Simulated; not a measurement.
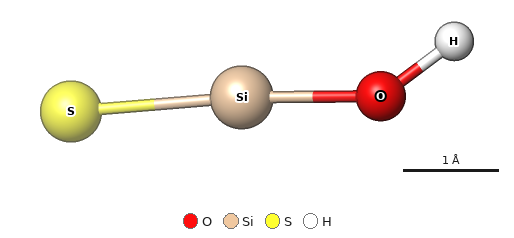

*The structure as given in the input (ball-and-stick view, seen at a tilt).*

Run report: SiHSO (charge +1), single-point calculation

SiHSO, charge +1, computed with RKS PBE0-D4/def2-TZVPP.

The geometry is a minimum found at another level. The geometry comes from this level: PBE0-D4/def2-TZVP.

Input file:
```yaml
crystal:
  periodic: [false, false, false]
  atoms:
    - {symbol: O, position_ang: [-0.598277, 0.490120, -0.738218]}
    - {symbol: Si, position_ang: [0.331239, -0.319135, 0.195241]}
    - {symbol: S, position_ang: [1.506993, -1.380306, 1.208734]}
    - {symbol: H, position_ang: [-1.239956, 1.209321, -0.665758]}
basis:
  gaussian: {orbitals: def2-TZVPP}
total_charge: 1
hamiltonian: {xc: pbe0, dispersion: d4}
output: {orbitals: {seedname: orbitals}}
```

Hardware: 2 threads of Arm Neoverse V2, 23 GiB of memory available, shared host.

Launch command:
```bash
dft run in.yaml --threads 2 --pin off --events-out ev --progress --plain --max-ram 4352MiB
```

What the program printed:
```
Functional definition: PBE0
  name "PBE0"
  cite "Adamo & Barone, J. Chem. Phys. 110, 6158 (1999) doi:10.1063/1.478522"
  cite "Perdew, Burke & Ernzerhof, Phys. Rev. Lett. 77, 3865 (1996) doi:10.1103/PhysRevLett.77.3865"
  parent pbe
  parameter a = 0.25
  parameter kappa = 0.804
  parameter beta = 0.06672455060314922
  exchange = (1 - a)*pbe_x(kappa = kappa, mu = beta*pi^2/3) + a*exact_x
  correlation = pbe_c(beta = beta)
816 factors; their error is unknown
mean field evaluation 1: about -20749.2665 eV, gradient 8.5e1 eV
mean field evaluation 2: about -20714.3126 eV, gradient 1.5e2 eV
mean field evaluation 4: about -20759.8346 eV, gradient 1.8e1 eV
mean field evaluation 8: about -20760.7548 eV, gradient 1.4e-1 eV
mean field evaluation 16: about -20760.7865 eV, gradient 4.9e-5 eV
mean field -20760.78654005 eV, -762.9448331803 hartree, gradient 4.9e-5 eV, S^2 0.000000; 0 other end points of the search recorded, 0 dependent functions left out
reference -20760.78656373 eV, -762.9448340505 hartree; 19, 19 occupied and 110, 110 virtual orbitals, 816 factors
Total energy: -20760.84905274 eV, -762.9471304791 hartree
```

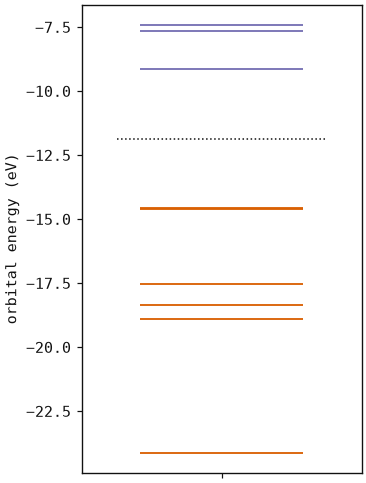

*Orbital energies near the frontier; the dotted line parts filled from empty levels, and levels within 0.02 eV of each other stand side by side.*

Highest filled −14.58 eV, lowest empty −9.15 eV, 5.43 eV apart.

Results in brief:

```tsv
quantity	value
outcome	converged
total energy	−20760.8491 eV
mean-field energy	−20760.7866 eV
dispersion energy	−0.0625 eV
SCF solution under orbital rotations	stable
HOMO	−14.58 eV
LUMO	−9.15 eV
wall time	1.1 s (CPU time 2.1 s)
peak memory	0.2 GiB
```
